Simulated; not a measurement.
# OsCl4: magnetic order and moments

Aim, for OsCl4: sweep the held total moment.

Method: DFT PBE, scalar-relativistic, plane waves, PAW.

## Step 1: The structure to begin with

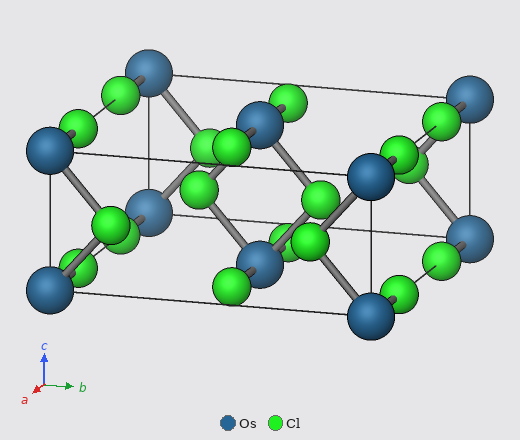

The starting structure, seen slightly off an axis (osmium blue, chlorine green). Atoms on the faces are drawn again on the opposite ones. The cell drawn here is the conventional one.

Coordinates:

```
CELL_PARAMETERS angstrom
3.96450 -4.16300 0.00000
3.96450 4.16300 0.00000
0.00000 0.00000 3.56000
ATOMIC_POSITIONS crystal
Os 0.00000 0.00000 0.00000
Cl 0.81060 0.18940 0.50000
Cl 0.18940 0.81060 0.50000
Cl 0.28520 0.28520 0.00000
Cl 0.71480 0.71480 0.00000
```

Source of the structure: the Crystallography Open Database. It is taken as it stands there.

## Step 2: The base run, which the others are set against

Input file input.yaml:

```yaml
crystal:
  lattice:
    - [3.9645, -4.163, 0.0]
    - [3.9645, 4.163, 0.0]
    - [0.0, 0.0, 3.56]
  atoms:
    - { symbol: Os, position: [0.0, 0.0, 0.0], spin: 1.1 }
    - { symbol: Cl, position: [0.8106, 0.1894, 0.5] }
    - { symbol: Cl, position: [0.1894, 0.8106, 0.5] }
    - { symbol: Cl, position: [0.2852, 0.2852, 0.0], spin: 0.21 }
    - { symbol: Cl, position: [0.7148, 0.7148, 0.0], spin: 0.21 }
basis:
  ecutwfc: 420
kpoints:
  mp_grid: { grid: [6, 6, 10] }
hamiltonian:
  xc: pbe
scf:
  occupations: { method: gaussian, width: 0.01 }
output:
  forces: true
  stress: true
  eigenvalues: true
  populations: true
  write_density: true
  write_potential: true
  elf: true
  volumetric_format: npy
magnetization:
  spin_polarized: true
```

Its results, from an earlier run: -3140.8803 eV/atom at zero smearing, pressure 2.47 GPa, largest force 0.101 eV/Å, gap on the mesh 0.19 eV, site moments Os +1.00, Cl +0.19 (×2) μB, in 11 SCF cycles and 37 s.

## Step 3: Held total moment set to 0 μB

Input file input.yaml:

```yaml
crystal:
  lattice:
    - [3.9645, -4.163, 0.0]
    - [3.9645, 4.163, 0.0]
    - [0.0, 0.0, 3.56]
  atoms:
    - { symbol: Os, position: [0.0, 0.0, 0.0] }
    - { symbol: Cl, position: [0.8106, 0.1894, 0.5] }
    - { symbol: Cl, position: [0.1894, 0.8106, 0.5] }
    - { symbol: Cl, position: [0.2852, 0.2852, 0.0] }
    - { symbol: Cl, position: [0.7148, 0.7148, 0.0] }
basis:
  ecutwfc: 420
kpoints:
  mp_grid: { grid: [6, 6, 10] }
hamiltonian:
  xc: pbe
scf:
  occupations: { method: gaussian, width: 0.01 }
  lower_state_search: "off"
output:
  forces: true
  stress: true
  eigenvalues: true
magnetization:
  spin_polarized: true
  initial_magnetization: 0.0
  spin_locking: { lock_magnetization: hard }
```

On the command line:

```
$ dft run input.yaml --threads 1 --pin off --max-ram 2560MiB --backend cpu --events-out ev --progress --plain --runs-dir out
```

Output, cut to the lines that bear on the results:

```text
Warning: output.stress: scf.convergence.dr2_threshold = 1e-7 eV (the SCF's general default) is looser than the 5e-10 eV advised for a printed stress (1e-10 eV for each atom of the cell: 5). What an SCF threshold leaves in a stress goes as its square root, and in the free energy as the [...]
Warning: RAYON_NUM_THREADS=1 ignored (pool sized by the plan → 1); use --threads N
[...]
Pseudopotentials: kind: paw
Pseudopotential: Os, paw, valence charge 16, recommended cutoff 420 eV (normal), Os.paw
Pseudopotential: Cl, paw, valence charge 7, recommended cutoff 420 eV (normal), Cl.paw
Functional definition: PBE
[...]
Crystal: 5 atoms, lattice volume = 117.510 Å³
Basis set: ecut = 420 eV, 2303 PW (Γ), exchange–correlation on 80×80×48 points (8 copies of the dense FFT grid, shifted against one another)
[...]
Per-site moments (μB) at R_I (Å): [(0.0, 0.9328072049999999), (0.0, 0.9809483863455251), (0.0, 0.9809483863455251), (0.0, 0.9328072050000001), (0.0, 0.9328072049999999)]
Free energy (F): -15704.185425 eV
[...]
E sigma→0 (E₀):  -15704.185234 eV
Entropy (-TS):   -0.000381 eV (-0.076 meV/atom)
Fermi energy:    5.228211 (↑ 5.228211, ↓ 5.228211) eV
[...]
--- Forces (eV/Å), atoms counted from 1 ---
  atom   1  Os     0.00000000    -0.00000000     0.00000000
  atom   2  Cl    -0.00000000    -0.11888881     0.00000000
  atom   3  Cl     0.00000000     0.11888881     0.00000000
  atom   4  Cl     0.15583795    -0.00000000     0.00000000
  atom   5  Cl    -0.15583795     0.00000000     0.00000000
[...]
--- Stress (GPa, compression-positive) ---
        2.390489       0.000000       0.000000
        0.000000       0.648843      -0.000000
        0.000000      -0.000000       0.478041
  P = ⅓ Tr σ = 1.1725 GPa (11.725 kbar)
--- Band table (eV; the first three rows and the last of 156) ---
[... band rows left out ...]
[...]
```

Run time: 17 s. Hardware: 1 thread of Arm Neoverse V2, shared host; peak memory 0.55 GiB.

Read-out: -3140.8370 eV/atom at zero smearing, pressure 1.17 GPa, largest force 0.156 eV/Å and no gap on the mesh. The log warns that no starting moments were given.

## Step 4: Held total moment: 0.25 μB

input.yaml: that of step 3 with these lines changed.

```diff
@@ -26,3 +26,3 @@
   spin_polarized: true
-  initial_magnetization: 0.0
+  initial_magnetization: 0.25
   spin_locking: { lock_magnetization: hard }
```

On the command line:

```
$ dft run input.yaml --threads 1 --pin off --max-ram 2560MiB --backend cpu --events-out ev --progress --plain --runs-dir out
```

Output, cut to the lines that bear on the results:

```text
[...]
SCF converged after 38 iterations
Stability checked in part: among states of this total moment the SCF's own minimisation did not find this state unstable. No probe was made; neither looks for a lower state of another moment (fixed_total_moment; see scf.lower_state_search)
Magnetization: 0.2500 μB (22.1250 up, 21.8750 down)
Absolute magnetization: 1.1264 μB (∫|ρ↑−ρ↓|, with the PAW one-centre terms)
[...]
  atom   3  Cl     0.00000000     0.13665997     0.00000000
  atom   4  Cl     0.16160393    -0.00000000     0.00000000
  atom   5  Cl    -0.16160393     0.00000000     0.00000000
[...]
--- Stress (GPa, compression-positive) ---
        2.662991       0.000000       0.000000
        0.000000       1.002079      -0.000000
        0.000000      -0.000000       2.081865
  P = ⅓ Tr σ = 1.9156 GPa (19.156 kbar)
--- Band table (eV; the first three rows and the last of 156) ---
[... band rows left out ...]
[...]
```

It took 4.2 min on 1 thread of Arm Neoverse V2, shared host; peak memory 1.2 GiB.

Result: -3140.8431 eV/atom at zero smearing, pressure 1.92 GPa, largest force 0.162 eV/Å and no gap on the mesh. Site moments in spheres: Os +0.11 μB; cell moment 0.25 μB.

## Step 5: Held total moment set to 0.5 μB

input.yaml: that of step 4 with these lines changed.

```diff
@@ -26,3 +26,3 @@
   spin_polarized: true
-  initial_magnetization: 0.25
+  initial_magnetization: 0.5
   spin_locking: { lock_magnetization: hard }
```

On the command line:

```
$ dft run input.yaml --threads 1 --pin off --max-ram 2560MiB --backend cpu --events-out ev --progress --plain --runs-dir out
```

Output, cut to the lines that bear on the results:

```text
Warning: output.stress: scf.convergence.dr2_threshold = 1e-7 eV (the SCF's general default) is looser than the 5e-10 eV advised for a printed stress (1e-10 eV for each atom of the cell: 5). What an SCF threshold leaves in a stress goes as its square root, and in the free energy as the [...]
Warning: RAYON_NUM_THREADS=1 ignored (pool sized by the plan → 1); use --threads N
[...]
[... 3 set-up lines as earlier in the session ...]
[...]
Fermi energy:    5.205056 (↑ 5.155218, ↓ 5.254895) eV
[...]
--- Forces (eV/Å), atoms counted from 1 ---
  atom   1  Os     0.00000000    -0.00000000     0.00000000
  atom   2  Cl    -0.00000000    -0.11741128     0.00000000
  atom   3  Cl     0.00000000     0.11741128     0.00000000
  atom   4  Cl     0.15735699    -0.00000000     0.00000000
  atom   5  Cl    -0.15735699     0.00000000     0.00000000
[...]
--- Stress (GPa, compression-positive) ---
        2.392484       0.000000       0.000000
        0.000000       0.695035      -0.000000
        0.000000      -0.000000       0.747080
  P = ⅓ Tr σ = 1.2782 GPa (12.782 kbar)
--- Band table (eV; the first three rows and the last of 156) ---
[... band rows left out ...]
[...]
```

Caution: the run may have ended on a state that is not the lowest.

Run time: 71 s. Hardware: 1 thread of Arm Neoverse V2, shared host; peak memory 0.6 GiB.

Result: -3140.8392 eV/atom at zero smearing, pressure 1.28 GPa, largest force 0.157 eV/Å and no gap on the mesh. Site moments in spheres: Os +0.26 μB; cell moment 0.50 μB.

## Step 6: Held total moment: 0.75 μB

input.yaml: that of step 5 with these lines changed.

```diff
@@ -26,3 +26,3 @@
   spin_polarized: true
-  initial_magnetization: 0.5
+  initial_magnetization: 0.75
   spin_locking: { lock_magnetization: hard }
```

On the command line:

```
$ dft run input.yaml --threads 1 --pin off --max-ram 2560MiB --backend cpu --events-out ev --progress --plain --runs-dir out
```

Output, cut to the lines that bear on the results:

```text
Warning: output.stress: scf.convergence.dr2_threshold = 1e-7 eV (the SCF's general default) is looser than the 5e-10 eV advised for a printed stress (1e-10 eV for each atom of the cell: 5). What an SCF threshold leaves in a stress goes as its square root, and in the free energy as the [...]
Warning: RAYON_NUM_THREADS=1 ignored (pool sized by the plan → 1); use --threads N
[...]
[... 3 set-up lines as earlier in the session ...]
[...]
Fermi energy:    5.182133 (↑ 5.121671, ↓ 5.242595) eV
[...]
--- Forces (eV/Å), atoms counted from 1 ---
  atom   1  Os     0.00000000    -0.00000000     0.00000000
  atom   2  Cl    -0.00000000    -0.19102154     0.00000000
  atom   3  Cl     0.00000000     0.19102154     0.00000000
  atom   4  Cl     0.23928524    -0.00000000     0.00000000
  atom   5  Cl    -0.23928524     0.00000000     0.00000000
[...]
--- Stress (GPa, compression-positive) ---
        3.054804       0.000000       0.000000
        0.000000       0.568583      -0.000000
        0.000000      -0.000000       1.418084
  P = ⅓ Tr σ = 1.6805 GPa (16.805 kbar)
--- Band table (eV; the first three rows and the last of 156) ---
[... band rows left out ...]
[...]
```

Wall time 46 s (1 thread of Arm Neoverse V2, shared host); peak memory 0.6 GiB.

This run gives -3140.8456 eV/atom at zero smearing, pressure 1.68 GPa, largest force 0.239 eV/Å and no gap on the mesh. Site moments in spheres: Os +0.37, Cl +0.07 (×2) μB; cell moment 0.75 μB.

## Step 7: Held total moment set to 1 μB

input.yaml: that of step 6 with these lines changed.

```diff
@@ -26,3 +26,3 @@
   spin_polarized: true
-  initial_magnetization: 0.75
+  initial_magnetization: 1.0
   spin_locking: { lock_magnetization: hard }
```

On the command line:

```
$ dft run input.yaml --threads 1 --pin off --max-ram 2560MiB --backend cpu --events-out ev --progress --plain --runs-dir out
```

Output, cut to the lines that bear on the results:

```text
[...]
SCF converged after 16 iterations
Stability checked in part: among states of this total moment the steps that led to this state did not find it unstable. No probe was made; neither looks for a lower state of another moment (fixed_total_moment; see scf.lower_state_search)
Magnetization: 1.0000 μB (22.5000 up, 21.5000 down)
Absolute magnetization: 1.0668 μB (∫|ρ↑−ρ↓|, with the PAW one-centre terms)
[...]
  atom   3  Cl     0.00000000     0.17980843     0.00000000
  atom   4  Cl     0.23626968    -0.00000000     0.00000000
  atom   5  Cl    -0.23626968     0.00000000     0.00000000
[...]
--- Stress (GPa, compression-positive) ---
        3.034122       0.000000       0.000000
        0.000000       0.665228      -0.000000
        0.000000      -0.000000       1.425932
  P = ⅓ Tr σ = 1.7084 GPa (17.084 kbar)
--- Band table (eV; the first three rows and the last of 156) ---
[... band rows left out ...]
[...]
```

Run time: 38 s. Hardware: 1 thread of Arm Neoverse V2, shared host; peak memory 0.6 GiB.

Result: -3140.8495 eV/atom at zero smearing, pressure 1.71 GPa, largest force 0.236 eV/Å and no gap on the mesh. Site moments in spheres: Os +0.50, Cl +0.09 (×2) μB; cell moment 1.00 μB.

## Step 8: Held total moment set to 1.25 μB

input.yaml: that of step 7 with these lines changed.

```diff
@@ -26,3 +26,3 @@
   spin_polarized: true
-  initial_magnetization: 1.0
+  initial_magnetization: 1.25
   spin_locking: { lock_magnetization: hard }
```

On the command line:

```
$ dft run input.yaml --threads 1 --pin off --max-ram 2560MiB --backend cpu --events-out ev --progress --plain --runs-dir out
```

Output:

```text
Warning: output.stress: scf.convergence.dr2_threshold = 1e-7 eV (the SCF's general default) is looser than the 5e-10 eV advised for a printed stress (1e-10 eV for each atom of the cell: 5). What an SCF threshold leaves in a stress goes as its square root, and in the free energy as the threshold itself, and one threshold admits the most on a small cell: of the crystals measured, under no hybrid functional and no lock of the moments, on runs that ended without the residual-converged pass, on stresses that held no estimate of that error, the worst erred by over 100 MPa in a component at 1e-7 eV an atom and by under 5 at 1e-10. Set scf.convergence.dr2_threshold to 5e-10 eV or tighter. The threshold is an SCF's pass mark: one that does not reach it within its budget of iterations ends unconverged, or closes short of it on a stop that the run arms, and scf.convergence.dr2_threshold's page says what that costs each kind of run
Warning: RAYON_NUM_THREADS=1 ignored (pool sized by the plan → 1); use --threads N
Engine: dft, aarch64-unknown-linux-gnu
[... 4 set-up lines as earlier in the session ...]
  parameter kappa = 0.804
  parameter beta = 0.06672455060314922
  exchange = pbe_x(kappa = kappa, mu = beta*pi^2/3)
  correlation = pbe_c(beta = beta)
Crystal: 5 atoms, lattice volume = 117.510 Å³
Basis set: ecut = 420 eV, 2303 PW (Γ), exchange–correlation on 80×80×48 points (8 copies of the dense FFT grid, shifted against one another)
Bands: 28, of which v1, the nominal top of the filled ones, is band 22 counted from 1 (21 counted from 0)
Symmetry: 8 space group operations
Space group: Cmmm (ITA 65), of the structure as read, at distance tolerance 4.9e-5 Å
Magnetic group: BNS 65.481 (UNI 579), of the structure as read, at distance tolerance 4.9e-5 Å
k-points: 78 of 360
Non-local potential: Os, projectors of the file, l = 0: 3, l = 1: 2, l = 2: 2, l = 3: 1
Non-local potential: Cl, projectors of the file, l = 0: 2, l = 1: 2, l = 2: 2
PAW form: soft (Blöchl's): semilocal exchange-correlation on the pseudo side does not see the compensation charge
PAW one-centre angular grid: Os, 590 points (default); XC on 64 Gauss nodes
PAW one-centre angular grid: Cl, 110 points (default); XC on 64 Gauss nodes
Initial density: superposition of atomic densities (chi_scale 0.1, normalization cell, long waves kept (reshape's long-wave potential 0.08 eV rms))
Starting moments: Σ|m| = 1.25 μB on 5 of 5 sites
Initial wavefunctions: pseudopotential atomic-orbital guess
Functional: x = pbe(κ = 0.804, μ = 0.2195149727645171), c = pbe(β = 0.06672455060314922)
SCF iter   1: F=—  HF=-15705.522216 eV  |F-HF|=—  |Δ(HF+E_count)|=         —  Δρ=3.53e-2 (↑3.53e-2 ↓2.72e-2)  dr2=9.53e0  dr2_m=9.68e-2  M=1.250 μB ∫|m|=1.253 μB  β_m=0.30  ethr=3.10e-3  ⟨swp⟩=7.6  Hψ=20449  notcnv=0
preconditioner: auto → Kerker (q_TF=auto, 2.316 Å⁻¹)  [metal: Δε(μ)=0.001 eV  Ē_g=10.165 eV  σ=0.010 eV  W_gap=0.08  n_scr=22 (ndim 8)  ℏωp=20.6 eV  f_vac=0.026  D(μ)=7.46/eV (n_scr^D=70)]
spin=Collinear: Kerker preconditioning applied to the charge; magnetization (m = ρ↑ − ρ↓) channel mixes plain (no charge-response kernel on spin).
SCF iter   2: F=—  HF=-15704.523323 eV  |F-HF|=—  |Δ(HF+E_count)|=   9.99e-1  Δρ=2.05e-2 (↑2.05e-2 ↓1.54e-2)  dr2=1.88e0  dr2_m=8.50e-2  M=1.250 μB ∫|m|=1.255 μB  β_m=0.39  ethr=3.10e-3  ⟨swp⟩=2.0  Hψ=6733  notcnv=0  defer=290
SCF iter   3: F=—  HF=-15704.318508 eV  |F-HF|=—  |Δ(HF+E_count)|=   2.05e-1  Δρ=9.92e-3 (↑9.92e-3 ↓9.83e-3)  dr2=4.00e-1  dr2_m=3.55e-2  M=1.250 μB ∫|m|=1.267 μB  β_m=0.61  ethr=3.10e-3  ⟨swp⟩=2.0  Hψ=4821  notcnv=0  defer=290
SCF iter   4: F=—  HF=-15704.271705 eV  |F-HF|=—  |Δ(HF+E_count)|=   4.68e-2  Δρ=2.92e-3 (↑1.74e-3 ↓2.92e-3)  dr2=3.13e-2  dr2_m=1.63e-3  M=1.250 μB ∫|m|=1.312 μB  β_m=0.79  ethr=9.09e-4  ⟨swp⟩=2.6  Hψ=7722  notcnv=0  defer=282
SCF iter   5: F=—  HF=-15704.272887 eV  |F-HF|=—  |Δ(HF+E_count)|=   1.18e-3  Δρ=9.81e-4 (↑9.81e-4 ↓7.71e-4)  dr2=7.25e-3  dr2_m=2.28e-4  M=1.250 μB ∫|m|=1.323 μB  β_m=0.89  ethr=7.11e-5  ⟨swp⟩=2.5  Hψ=7209  notcnv=0  defer=285
SCF iter   6: F=—  HF=-15704.275295 eV  |F-HF|=—  |Δ(HF+E_count)|=   2.41e-3  Δρ=7.26e-4 (↑2.78e-4 ↓7.26e-4)  dr2=1.28e-3  dr2_m=1.53e-4  M=1.250 μB ∫|m|=1.325 μB  β_m=0.95  ethr=1.65e-5  ⟨swp⟩=2.1  Hψ=6734  notcnv=0  defer=285
SCF iter   7: F=—  HF=-15704.276051 eV  |F-HF|=—  |Δ(HF+E_count)|=   7.56e-4  Δρ=4.95e-4 (↑4.95e-4 ↓1.90e-4)  dr2=1.37e-4  dr2_m=1.07e-4  M=1.250 μB ∫|m|=1.325 μB  β_m=0.97  ethr=2.92e-6  ⟨swp⟩=2.0  Hψ=7423  notcnv=0  defer=285
SCF iter   8: F=—  HF=-15704.276320 eV  |F-HF|=—  |Δ(HF+E_count)|=   2.69e-4  Δρ=2.40e-4 (↑1.64e-4 ↓2.40e-4)  dr2=8.87e-5  dr2_m=3.57e-5  M=1.250 μB ∫|m|=1.324 μB  β_m=0.99  ethr=3.11e-7  ⟨swp⟩=2.0  Hψ=8119  notcnv=0  defer=285
SCF iter   9: F=—  HF=-15704.276422 eV  |F-HF|=—  |Δ(HF+E_count)|=   1.03e-4  Δρ=1.57e-4 (↑6.35e-5 ↓1.57e-4)  dr2=1.51e-5  dr2_m=1.24e-5  M=1.250 μB ∫|m|=1.324 μB  β_m=0.99  ethr=2.02e-7  ⟨swp⟩=2.1  Hψ=7976  notcnv=0  defer=284
SCF iter  10: F=—  HF=-15704.276459 eV  |F-HF|=—  |Δ(HF+E_count)|=   3.68e-5  Δρ=5.28e-5 (↑5.28e-5 ↓3.98e-5)  dr2=1.23e-5  dr2_m=1.16e-7  M=1.250 μB ∫|m|=1.325 μB  β_m=1.00  ethr=3.43e-8  ⟨swp⟩=2.8  Hψ=8374  notcnv=0  defer=284
SCF iter  11: F=—  HF=-15704.276462 eV  |F-HF|=—  |Δ(HF+E_count)|=   2.49e-6  Δρ=3.28e-5 (↑3.28e-5 ↓9.16e-6)  dr2=8.39e-7  dr2_m=3.31e-7  M=1.250 μB ∫|m|=1.324 μB  β_m=1.00  ethr=2.80e-8  ⟨swp⟩=2.0  Hψ=6767  notcnv=0  defer=284
SCF iter  12: F=—  HF=-15704.276463 eV  |F-HF|=—  |Δ(HF+E_count)|=   1.13e-6  Δρ=7.00e-6 (↑5.46e-6 ↓7.00e-6)  dr2=1.15e-7  dr2_m=3.14e-8  M=1.250 μB ∫|m|=1.324 μB  β_m=1.00  ethr=1.91e-9  ⟨swp⟩=2.0  Hψ=7417  notcnv=0  defer=284
SCF iter  13: F=-15704.276463 eV  HF=-15704.276463 eV  |F-HF|=5.66e-9  |Δ(HF+E_count)|=   1.45e-7  Δρ=1.59e-6 (↑1.59e-6 ↓1.31e-6)  dr2=1.20e-8  dr2_m=7.09e-10  M=1.250 μB ∫|m|=1.324 μB  ethr=2.27e-10  ⟨swp⟩=11.5  Hψ=19213  notcnv=0
SCF 1 converged in 13 iterations: F = -15704.276463 eV  dr2 = 1.20e-8
SCF converged after 13 iterations
Stability checked in part: among states of this total moment the steps that led to this state did not find it unstable. No probe was made; neither looks for a lower state of another moment (fixed_total_moment; see scf.lower_state_search)
Magnetization: 1.2500 μB (22.6250 up, 21.3750 down)
Absolute magnetization: 1.3233 μB (∫|ρ↑−ρ↓|, with the PAW one-centre terms)
Spin contamination: 0.0058 ħ² per cell (⟨S²⟩ above its minimum at these occupations)
Per-site moments (μB) at R_I (Å): [(0.6369410820031648, 0.9328072049999999), (0.022540324360360943, 0.9809483863455251), (0.022540324360360946, 0.9809483863455251), (0.112952082992117, 0.9328072050000001), (0.11295208299211694, 0.9328072049999999)]
Free energy (F): -15704.276463 eV
Harris-Foulkes:  -15704.276463 eV  (|F-HF|=5.66e-9)
Internal energy: -15704.276183 eV  (E = F + TS)
E sigma→0 (E₀):  -15704.276323 eV
Entropy (-TS):   -0.000280 eV (-0.056 meV/atom)
Fermi energy:    5.195440 (↑ 5.058419, ↓ 5.332462) eV
--- Per-component energies (eV) ---
  E_band       = -437.002085
  E_kinetic    = 1205.045700
  E_local      = -3544.499264  (includes V_loc(G=0)·N_el)
  E_nonlocal   = 112.134493
  E_hartree    = 1377.179496
  E_xc         = -691.884705
  E_vxc        = -767.674305  (∫ρ·V_xc dr)
  E_paw        = -11648.450171  (= ΣΔE_a)
  E_vpaw       = -196.366077  (= ΣTr[D̂ρ^β])
  E_aug_tail   = 0.000298  (compensation charges beyond the density's cutoff)
  E_ewald      = -2513.802029
  E_smearing   = -0.000280  (= −TS)
  E_closure    = -0.000000  (closes the sum)
  Σ components = -15704.276463   (vs F -15704.276463, Δ=0.00e0)
--- Forces (eV/Å), atoms counted from 1 ---
  atom   1  Os     0.00000000    -0.00000000     0.00000000
  atom   2  Cl    -0.00000000    -0.14318236     0.00000000
  atom   3  Cl     0.00000000     0.14318236     0.00000000
  atom   4  Cl     0.20391771    -0.00000000     0.00000000
  atom   5  Cl    -0.20391771     0.00000000     0.00000000
  max |Σ_I F_I| component: 5.55e-17 eV/Å
--- Stress (GPa, compression-positive) ---
        2.818703       0.000000       0.000000
        0.000000       0.867863      -0.000000
        0.000000      -0.000000       1.575801
  P = ⅓ Tr σ = 1.7541 GPa (17.541 kbar)
--- Band table (eV; the first three rows and the last of 156) ---
  k-point 0 ↑: bands = ["-81.4943", "-41.2730", "-40.9168", "-40.7367", "-11.3455", "-10.2809", "-9.7687", "-9.4606", "-1.4092", "-0.7475", "-0.3178", "-0.2450", "1.1014", "1.5011", "1.5799", "1.8122", "3.3964", "3.4548", "3.5998", "3.6287", "3.7885", "4.8482", "5.0952", "7.4892", "8.1539", "10.3284", "11.5679", "12.0761"]
  k-point 1 ↑: bands = ["-81.4942", "-41.2728", "-40.9200", "-40.7362", "-11.2803", "-10.3006", "-9.7638", "-9.4417", "-1.3115", "-0.7204", "-0.2918", "-0.1682", "0.9127", "1.0694", "1.6274", "1.8802", "3.3491", "3.4231", "3.4399", "3.6894", "3.9878", "4.8337", "5.0378", "7.2578", "8.0917", "10.5856", "12.0757", "12.1390"]
  k-point 2 ↑: bands = ["-81.4941", "-41.2723", "-40.9285", "-40.7349", "-11.0987", "-10.3521", "-9.7578", "-9.3916", "-1.0559", "-0.6109", "-0.2451", "0.0581", "0.3066", "0.5160", "1.6874", "2.0113", "2.8838", "3.2864", "3.3804", "3.4528", "4.4158", "4.8232", "4.9668", "6.9762", "7.8959", "11.2127", "12.2596", "13.1722"]
  k-point 77 ↓: bands = ["-81.0810", "-40.5890", "-40.4300", "-40.3590", "-10.4914", "-10.3954", "-9.6550", "-9.1497", "-1.5179", "-0.3087", "-0.1264", "0.0448", "0.2198", "0.7461", "1.9928", "2.5756", "2.5990", "2.8504", "3.3204", "3.6479", "4.5735", "5.2947", "5.3133", "7.7688", "8.3806", "11.1381", "12.0037", "12.0816"]
```

Run time: 29 s. Hardware: 1 thread of Arm Neoverse V2, shared host; peak memory 0.59 GiB.

This run gives -3140.8553 eV/atom at zero smearing, pressure 1.75 GPa, largest force 0.204 eV/Å and no gap on the mesh. Site moments in spheres: Os +0.64, Cl +0.11 (×2) μB; cell moment 1.25 μB.

(Part 1 of 2 ends here.)
